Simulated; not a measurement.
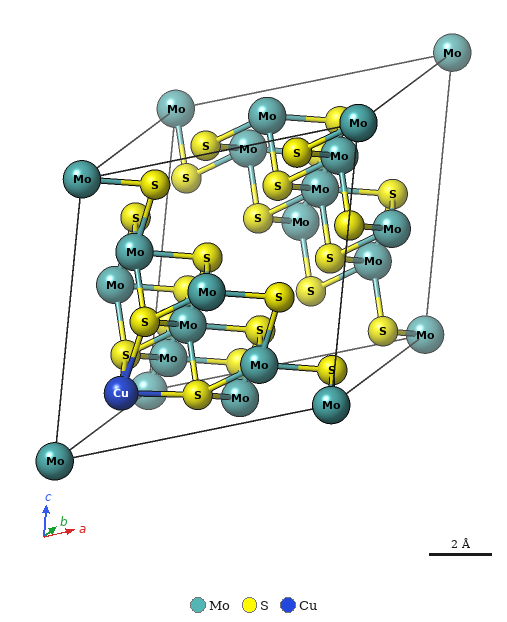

Fig. 1: The structure as given in the input (ball-and-stick view of the cell of the calculation, seen slightly off an axis). An atom can appear more than once, as a periodic image.

# Geometry relaxation of CuMo12S24 (charge +1) (part 1 of 3)

- system: CuMo12S24 (defect cell, 37 atoms in the cell, total charge +1)
- method: DFT PBE+D3(BJ), scalar-relativistic, plane waves, PAW, spin-polarised

The structure derives from a Materials Project entry. It belongs to a series of runs on one base structure; here: Cu interstitial, charge +1, atoms relaxed at the host's cell, started again with a moment of 2 μB.

## Input
```yaml
crystal:
  lattice:
    - [3.1499836295, -5.4559316894, 6.6474308297]
    - [3.1499836295, 5.4559316894, 6.6474308297]
    - [-6.2999672591, 0.0, 6.6474308297]
  atoms:
    - { symbol: Mo, position: [0.1665727011, 0.1677869591, 0.6674915996] }
    - { symbol: Mo, position: [0.5007364666, 0.4999836252, 0.0002833554] }
    - { symbol: Mo, position: [0.8344785926, 0.3339751321, 0.8342629937] }
    - { symbol: Mo, position: [0.3347171223, 0.3338557326, 0.3346509062] }
    - { symbol: Mo, position: [0.6676071338, 0.1656817355, 0.1685976211] }
    - { symbol: Mo, position: [1.0003255321, 0.4998638821, 0.5007870104] }
    - { symbol: Mo, position: [0.334868163, 0.8334606158, 0.8343961385] }
    - { symbol: Mo, position: [0.6675921065, 0.6667166112, 0.6675320997] }
    - { symbol: Mo, position: [1.0005026089, -0.000381316, 0.0004297503] }
    - { symbol: Mo, position: [0.1686279987, 0.6667437878, 0.1664911471] }
    - { symbol: Mo, position: [0.5008580176, -0.0005201447, 0.5006605857] }
    - { symbol: Mo, position: [0.8343141359, 0.8335950845, 0.3347869862] }
    - { symbol: S, position: [0.4126528358, 0.2451200825, 0.5792115083] }
    - { symbol: S, position: [0.7457303928, 0.5792115205, 0.9128073449] }
    - { symbol: S, position: [0.0793054004, 0.412973033, 0.7456116957] }
    - { symbol: S, position: [0.579302016, 0.411768216, 0.2459161485] }
    - { symbol: S, position: [0.9128253958, 0.2457328101, 0.0803584529] }
    - { symbol: S, position: [0.245949541, 0.5784424969, 0.4125695469] }
    - { symbol: S, position: [0.5801128057, 0.911993165, 0.7456495471] }
    - { symbol: S, position: [0.9128584003, 0.7448504772, 0.5800278471] }
    - { symbol: S, position: [0.2466134262, 0.0795762913, 0.9126970966] }
    - { symbol: S, position: [0.4138354677, 0.7448283114, 0.0792396955] }
    - { symbol: S, position: [0.7457098302, 0.0784194866, 0.413787957] }
    - { symbol: S, position: [0.0804133934, 0.9119441356, 0.2465492216] }
    - { symbol: S, position: [0.5894800441, 0.4214252746, 0.7550476796] }
    - { symbol: S, position: [0.922556795, 0.7550569202, 0.089143182] }
    - { symbol: S, position: [0.2559016802, 0.5886320263, 0.9212965607] }
    - { symbol: S, position: [0.7550735572, 0.5886029689, 0.4222538084] }
    - { symbol: S, position: [0.0886280709, 0.4215107701, 0.2546804313] }
    - { symbol: S, position: [0.4223136155, 0.7542354761, 0.5894047833] }
    - { symbol: S, position: [0.7559227789, 0.088344236, 0.9225248849] }
    - { symbol: S, position: [0.0892390486, 0.921715792, 0.7558335225] }
    - { symbol: S, position: [0.422375406, 0.2538900528, 0.0885706103] }
    - { symbol: S, position: [0.5894770521, 0.9205000157, 0.2558295399] }
    - { symbol: S, position: [0.9213591091, 0.2550219147, 0.589420486] }
    - { symbol: S, position: [0.2547689525, 0.0877738661, 0.422254115] }
    - { symbol: Cu, position: [0.1676236516, 0.1671644424, 0.1669047045], spin: 2.0 }
  host:
    lattice:
      - [3.1499836295, 0.0, 0.0]
      - [-1.5749918148, 2.7279658447, 0.0]
      - [0.0, 0.0, 6.6474308297]
    atoms:
      - { symbol: Mo, position: [0.0, 0.0, 0.0] }
      - { symbol: S, position: [0.3333333333, 0.6666666667, 0.2356339616] }
      - { symbol: S, position: [0.3333333333, 0.6666666667, 0.7643660384] }
total_charge: 1
basis:
  ecutwfc: 420
  xc_grid: 2
kpoints:
  mp_grid: { grid: [2, 2, 2], shift: [0.5, 0.5, 0.5] }
hamiltonian:
  xc: pbe
  dispersion: d3bj
scf:
  occupations: { method: gaussian, width: 0.01 }
output:
  forces: true
  stress: false
  eigenvalues: true
  populations: true
  charged_corrections:
    defect_position: [0.16666667, 0.16666667, 0.16666667]
    epsilon: [[14.1189, 0.0, 0.0], [0.0, 14.1189, 0.0], [0.0, 0.0, 4.6882]]
  write_density: true
  write_potential: true
  elf: true
  volumetric_format: npy
magnetization:
  spin_polarized: true
relax:
  adjacent_minimum: "off"
  f_tol: 0.025
  max_steps: 45
```

Command:
```bash
dft run input.yaml --threads 4 --pin off --max-ram 10240MiB --backend cpu --events-out ev --progress --plain --runs-dir out
```

## The program's output
```
Engine: dft, aarch64-unknown-linux-gnu
Pseudopotentials: kind: paw
Pseudopotential: Mo, paw, valence charge 14, recommended cutoff 420 eV (normal), Mo.paw
Pseudopotential: S, paw, valence charge 6, recommended cutoff 420 eV (normal), S.paw
Pseudopotential: Cu, paw, valence charge 19, recommended cutoff 420 eV (normal), Cu.paw
Functional definition: PBE
  parameter kappa = 0.804
  parameter beta = 0.06672455060314922
  exchange = pbe_x(kappa = kappa, mu = beta*pi^2/3)
  correlation = pbe_c(beta = beta)
Crystal: 37 atoms, lattice volume = 685.460 Å³
Basis set: ecut = 420 eV, 13409 PW (Γ), exchange–correlation on 128×128×128 points (8 copies of the dense FFT grid, shifted against one another)
Bands: 203, of which v1, the nominal top of the filled ones, is band 165 counted from 1 (164 counted from 0)
Symmetry: 1 space group operations
Space group: P1 (ITA 1), of the structure as read, at distance tolerance 8.8e-5 Å
Magnetic group: BNS 1.1 (UNI 1), of the structure as read, at distance tolerance 8.8e-5 Å
k-points: 4 of 8 (time reversal used)
Non-local potential: Mo, projectors of the file, l = 0: 3, l = 1: 2, l = 2: 2, l = 3: 1
Non-local potential: S, projectors of the file, l = 0: 2, l = 1: 2, l = 2: 2
Non-local potential: Cu, projectors of the file, l = 0: 3, l = 1: 2, l = 2: 3, l = 3: 1
PAW form: soft (Blöchl's): semilocal exchange-correlation on the pseudo side does not see the compensation charge
PAW one-centre angular grid: Mo, 590 points (default); XC on 64 Gauss nodes
PAW one-centre angular grid: S, 110 points (default); XC on 64 Gauss nodes
PAW one-centre angular grid: Cu, 590 points (default); XC on 64 Gauss nodes
Initial density: superposition of atomic densities (chi_scale 0.1, normalization cell, long waves kept (reshape's long-wave potential 0.23 eV rms))
Starting moments: Σ|m| = 2 μB on 1 of 37 sites
Initial wavefunctions: pseudopotential atomic-orbital guess
Functional: x = pbe(κ = 0.804, μ = 0.2195149727645171), c = pbe(β = 0.06672455060314922)
SCF iter   1: F=—  HF=-87819.745425 eV  |F-HF|=—  |Δ(HF+E_count)|=         —  Δρ=6.59e-2 (↑4.60e-2 ↓6.59e-2)  dr2=8.10e1  dr2_m=8.06e0  M=0.000 μB ∫|m|=0.189 μB  β_m=0.30  ethr=3.10e-3  ⟨swp⟩=6.0  Hψ=6121  notcnv=0  defer=36
preconditioner: auto → Resta (q_TF=auto, 2.415 Å⁻¹)  ε∞=7.1  [insulator: Δε(μ)=0.625 eV  Ē_g=8.604 eV  σ=0.010 eV  W_gap=1.00  n_scr=160 (ndim 8)  ℏωp=21.3 eV  f_vac=0.049  D(μ)=0.00/eV (n_scr^D=0)  ε∞_Penn≈7.1]
spin=Collinear: Resta preconditioning applied to the charge; magnetization (m = ρ↑ − ρ↓) channel mixes plain (no charge-response kernel on spin).
SCF iter   2: F=—  HF=-87805.868709 eV  |F-HF|=—  |Δ(HF+E_count)|=    1.39e1  Δρ=3.30e-2 (↑3.00e-2 ↓3.30e-2)  dr2=1.35e1  dr2_m=3.79e0  M=0.000 μB ∫|m|=0.228 μB  β_m=0.30  ethr=3.10e-3  ⟨swp⟩=3.0  Hψ=3308  notcnv=0  defer=246
SCF iter   3: F=—  HF=-87803.383820 eV  |F-HF|=—  |Δ(HF+E_count)|=    2.48e0  Δρ=2.04e-2 (↑2.04e-2 ↓2.00e-2)  dr2=4.55e0  dr2_m=1.93e0  M=0.000 μB ∫|m|=0.214 μB  β_m=0.30  ethr=3.10e-3  ⟨swp⟩=3.0  Hψ=2416  notcnv=0  defer=240
SCF iter   4: F=—  HF=-87802.626992 eV  |F-HF|=—  |Δ(HF+E_count)|=   7.57e-1  Δρ=1.37e-2 (↑1.37e-2 ↓1.27e-2)  dr2=4.58e-1  dr2_m=1.01e0  M=0.000 μB ∫|m|=0.176 μB  β_m=0.30  ethr=1.38e-3  ⟨swp⟩=2.8  Hψ=2184  notcnv=0  defer=240
SCF iter   5: F=—  HF=-87802.641995 eV  |F-HF|=—  |Δ(HF+E_count)|=   1.50e-2  Δρ=1.09e-2 (↑1.09e-2 ↓7.95e-3)  dr2=1.95e-1  dr2_m=5.35e-1  M=0.000 μB ∫|m|=0.149 μB  β_m=0.30  ethr=1.39e-4  ⟨swp⟩=2.9  Hψ=2119  notcnv=0  defer=240
SCF iter   6: F=—  HF=-87802.699346 eV  |F-HF|=—  |Δ(HF+E_count)|=   5.74e-2  Δρ=9.45e-3 (↑5.05e-3 ↓9.45e-3)  dr2=2.33e-1  dr2_m=3.14e-1  M=0.000 μB ∫|m|=0.097 μB  β_m=0.30  ethr=5.90e-5  ⟨swp⟩=4.5  Hψ=2697  notcnv=0  defer=240
SCF iter   7: F=—  HF=-87802.687176 eV  |F-HF|=—  |Δ(HF+E_count)|=   1.22e-2  Δρ=5.21e-3 (↑5.21e-3 ↓5.05e-3)  dr2=1.68e-2  dr2_m=1.63e-1  M=0.000 μB ∫|m|=0.086 μB  β_m=0.30  ethr=5.90e-5  ⟨swp⟩=2.9  Hψ=3039  notcnv=0  defer=240
Mixer restart at iter 7: flushing history
spin-set hold released at iteration 7 (site moments contracting): the magnetisation degrees of freedom join the quasi-Newton model from the next iteration; the mixer history was flushed
SCF iter   8: F=—  HF=-87802.700161 eV  |F-HF|=—  |Δ(HF+E_count)|=   1.30e-2  Δρ=4.06e-3 (↑3.65e-3 ↓4.06e-3)  dr2=1.10e-2  dr2_m=9.17e-2  M=0.000 μB ∫|m|=0.066 μB  β_m=0.65  ethr=5.11e-6  ⟨swp⟩=2.6  Hψ=2146  notcnv=0  defer=240
SCF iter   9: F=—  HF=-87802.736434 eV  |F-HF|=—  |Δ(HF+E_count)|=   3.63e-2  Δρ=1.88e-3 (↑1.88e-3 ↓1.78e-3)  dr2=6.60e-2  dr2_m=2.68e-5  M=0.000 μB ∫|m|=0.010 μB  β_m=0.45  ethr=3.32e-6  ⟨swp⟩=3.1  Hψ=3063  notcnv=0  defer=240
SCF iter  10: F=—  HF=-87802.724160 eV  |F-HF|=—  |Δ(HF+E_count)|=   1.23e-2  Δρ=2.59e-4 (↑2.59e-4 ↓1.70e-4)  dr2=1.87e-3  dr2_m=4.04e-5  M=0.000 μB ∫|m|=0.008 μB  β_m=0.64  ethr=3.32e-6  ⟨swp⟩=3.0  Hψ=3129  notcnv=0  defer=240
SCF iter  11: F=—  HF=-87802.724918 eV  |F-HF|=—  |Δ(HF+E_count)|=   7.58e-4  Δρ=9.28e-5 (↑9.28e-5 ↓9.05e-5)  dr2=5.39e-4  dr2_m=3.51e-6  M=0.000 μB ∫|m|=0.005 μB  β_m=0.82  ethr=5.67e-7  ⟨swp⟩=2.0  Hψ=2316  notcnv=0  defer=240
SCF iter  12: F=—  HF=-87802.725607 eV  |F-HF|=—  |Δ(HF+E_count)|=   6.89e-4  Δρ=7.85e-5 (↑7.85e-5 ↓7.55e-5)  dr2=4.80e-4  dr2_m=5.98e-8  M=0.000 μB ∫|m|=0.001 μB  β_m=0.78  ethr=1.63e-7  ⟨swp⟩=2.0  Hψ=2296  notcnv=0  defer=240
SCF iter  13: F=—  HF=-87802.725697 eV  |F-HF|=—  |Δ(HF+E_count)|=   9.05e-5  Δρ=7.75e-5 (↑7.06e-5 ↓7.75e-5)  dr2=1.57e-4  dr2_m=1.49e-7  M=0.000 μB ∫|m|=0.001 μB  β_m=0.74  ethr=1.45e-7  ⟨swp⟩=2.0  Hψ=2088  notcnv=0  defer=240
SCF iter  14: F=—  HF=-87802.725703 eV  |F-HF|=—  |Δ(HF+E_count)|=   5.80e-6  Δρ=2.58e-5 (↑2.48e-5 ↓2.58e-5)  dr2=4.62e-5  dr2_m=9.32e-8  M=0.000 μB ∫|m|=0.000 μB  β_m=0.57  ethr=4.77e-8  ⟨swp⟩=2.0  Hψ=2084  notcnv=0  defer=240
SCF iter  15: F=—  HF=-87802.725700 eV  |F-HF|=—  |Δ(HF+E_count)|=   3.56e-6  Δρ=9.80e-6 (↑9.80e-6 ↓6.59e-6)  dr2=1.15e-6  dr2_m=5.42e-8  M=0.000 μB ∫|m|=0.000 μB  β_m=0.79  ethr=4.73e-9  ⟨swp⟩=18.2  Hψ=16156  notcnv=0
SCF iter  16: F=-87802.725700 eV  HF=-87802.725701 eV  |F-HF|=1.42e-6  |Δ(HF+E_count)|=   1.43e-6  Δρ=6.90e-6 (↑6.90e-6 ↓6.30e-6)  dr2=1.47e-6  dr2_m=4.83e-9  M=0.000 μB ∫|m|=0.000 μB  ethr=3.49e-10  ⟨swp⟩=9.5  Hψ=10977  notcnv=0
WARN: the starting moments were not kept: the SCF closed with an absolute magnetisation of 1.5e-4 μB, where they sum to 2 μB in size (1 site). That is at most 0.1 of that sum. Measured as dr2_m measures the in/out step, that magnetisation stands 2.7e-9 eV from none, at or under the dr2_threshold of 1.6e-5 eV: it is no larger than a step whose dr2_m would equal this threshold. The system may hold no moment; this SCF shows only that its start led to no more than that. To try another start: raise the starting moments (crystal.atoms[].spin, magnetization.per_species, magnetization.initial_magnetization, or on a non-collinear deck that types none of these the spinor_matrix: blocks that start its atoms; where the total moment is fixed, keep their sum and leave initial_magnetization as it is; typed ones take the place of any that the run laid by itself, positive ones on a crystal's lanthanoids without a Hubbard term where scf.initial_density.shell_occupations: [] is typed) or, if the notice of its spin-set hold's release reads "site moments contracting" or "site moments show no strong build", lengthen the hold (scf.mixing.spin_hold: { on: { confirm: 4 } }). Each may lead to a state that holds a moment. A second SCF, from the converged charge density, with the starting moments and any scf.initial_density.shell_occupations laid on it anew, would have followed, and was not run: the deck does not ask for one (magnetization.retry_lost_moments is false, the default). To let it run, set magnetization.retry_lost_moments: true and run the deck again, where that key's refused combinations let it; where memory then withholds it, that run's warning says so.
SCF 1 converged in 16 iterations: F = -87802.725700 eV  dr2 = 1.47e-6
  greatest PAW one-centre occupation: 1.000 electrons in one spin orbital (limit 2), on the Cu atom at site 36 (counted from 0), in its partial waves of l = 0
relax step   1: F+E_penalty+E_count = -87802.72569956 eV  Δ(F+E_penalty+E_count) = +0.000e0 eV  max|allowed force component| = 8.277e-3 eV/Å  Δτ_max = 0.0000 Å  (16 SCF iters, dr2 threshold 1.56e-5 eV, accepted)
Initial density: handed on by an earlier stage of this run
Starting moments: Σ|m| = 2 μB on 1 of 37 sites; this step starts from the density that it was given
Initial wavefunctions: those handed on with the density
iter 1 solved again at ethr=4.47e-10 eV; its pass at ethr=3.10e-3 eV (dr2=1.47e-6 eV) is discarded
SCF iter   1: F=—  HF=-87802.725701 eV  |F-HF|=—  |Δ(HF+E_count)|=         —  Δρ=6.92e-6 (↑6.92e-6 ↓6.32e-6)  dr2=1.47e-6  dr2_m=4.83e-9  M=0.000 μB ∫|m|=0.000 μB  β_m=0.30  ethr=4.47e-10  ⟨swp⟩=1.0  Hψ=3808  notcnv=0
preconditioner: auto → Resta (q_TF=auto, 2.415 Å⁻¹)  ε∞=8.8  [insulator: Δε(μ)=1.176 eV  Ē_g=7.650 eV  σ=0.010 eV  W_gap=1.00  n_scr=160 (ndim 8)  ℏωp=21.3 eV  f_vac=0.085  D(μ)=0.00/eV (n_scr^D=0)  ε∞_Penn≈8.8]
spin=Collinear: Resta preconditioning applied to the charge; magnetization (m = ρ↑ − ρ↓) channel mixes plain (no charge-response kernel on spin).
iter 2 did not close the SCF: its close was put off for a magnetic moment that had not settled (scf_convergence_deferred on its scf_iter line)
SCF iter   2: F=-87802.725701 eV  HF=-87802.725701 eV  |F-HF|=4.71e-8  |Δ(HF+E_count)|=   1.68e-7  Δρ=2.02e-6 (↑1.25e-6 ↓2.02e-6)  dr2=5.93e-8  dr2_m=3.23e-9  M=0.000 μB ∫|m|=0.000 μB  β_m=0.28  ethr=3.03e-11  ⟨swp⟩=7.5  Hψ=11062  notcnv=0
iter 3 did not close the SCF: its close was put off for a magnetic moment that had not settled (scf_convergence_deferred on its scf_iter line)
SCF iter   3: F=-87802.725701 eV  HF=-87802.725701 eV  |F-HF|=1.26e-8  |Δ(HF+E_count)|=   4.47e-9  Δρ=1.16e-6 (↑1.16e-6 ↓7.78e-7)  dr2=2.18e-8  dr2_m=2.36e-9  M=0.000 μB ∫|m|=0.000 μB  β_m=0.37  ethr=1.80e-11  ⟨swp⟩=6.0  Hψ=8876  notcnv=0
iter 4 did not close the SCF: its close was put off for a magnetic moment that had not settled (scf_convergence_deferred on its scf_iter line)
SCF iter   4: F=-87802.725701 eV  HF=-87802.725701 eV  |F-HF|=1.05e-8  |Δ(HF+E_count)|=   8.48e-9  Δρ=6.15e-7 (↑6.08e-7 ↓6.15e-7)  dr2=9.28e-9  dr2_m=1.36e-9  M=0.000 μB ∫|m|=0.000 μB  β_m=0.61  ethr=6.61e-12  ⟨swp⟩=6.0  Hψ=8428  notcnv=0
SCF iter   5: F=-87802.725701 eV  HF=-87802.725701 eV  |F-HF|=1.19e-9  |Δ(HF+E_count)|=   1.20e-8  Δρ=3.05e-7 (↑2.44e-7 ↓3.05e-7)  dr2=3.12e-9  dr2_m=1.78e-10  M=0.000 μB ∫|m|=0.000 μB  ethr=2.81e-12  ⟨swp⟩=5.5  Hψ=8666  notcnv=0
the starting moments were not kept: the SCF closed with an absolute magnetisation of 2.0e-5 μB, where they sum to 2 μB in size (1 site). That is at most 0.1 of that sum. Measured as dr2_m measures the in/out step, that magnetisation stands 3.7e-11 eV from none, at or under the dr2_threshold of 1.0e-7 eV: it is no larger than a step whose dr2_m would equal this threshold.
SCF 2 converged in 5 iterations: F = -87802.725701 eV  dr2 = 3.12e-9
relax step   2: F+E_penalty+E_count = -87802.72570082 eV  Δ(F+E_penalty+E_count) = -1.266e-6 eV  max|allowed force component| = 8.211e-3 eV/Å  Δτ_max = 0.0000 Å  (5 SCF iters, accepted)
```

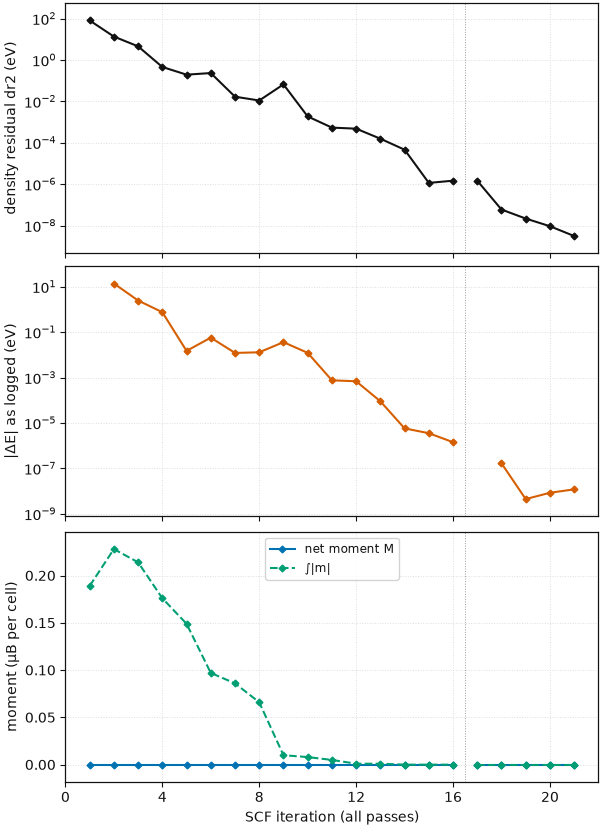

Fig. 2: Convergence of the self-consistent field: density residual dr2, size of the energy change and magnetic moment against the SCF iteration. The dotted lines part the SCF passes of the relaxation: geometry steps, rejected trials and re-solves on a re-selected basis. The passes take 16 and 5 iterations. The net moment stays at 0.0 μB per cell, and ∫|m| falls to zero.

```
SCF converged after 5 iterations
Magnetization: 0.0000 μB (165.0000 up, 165.0000 down)
Absolute magnetization: 0.0000 μB (∫|ρ↑−ρ↓|, with the PAW one-centre terms)
Spin contamination: 0.0000 ħ² per cell (⟨S²⟩ above its minimum at these occupations)
```

The PBE+D3(BJ) relaxation behind this (37 atoms in its input) took 2.5 min of wall time on 4 threads of Arm Neoverse V2, with a peak memory of 3.1 GiB. The machine was shared, so the time is rough. The program was a development build.
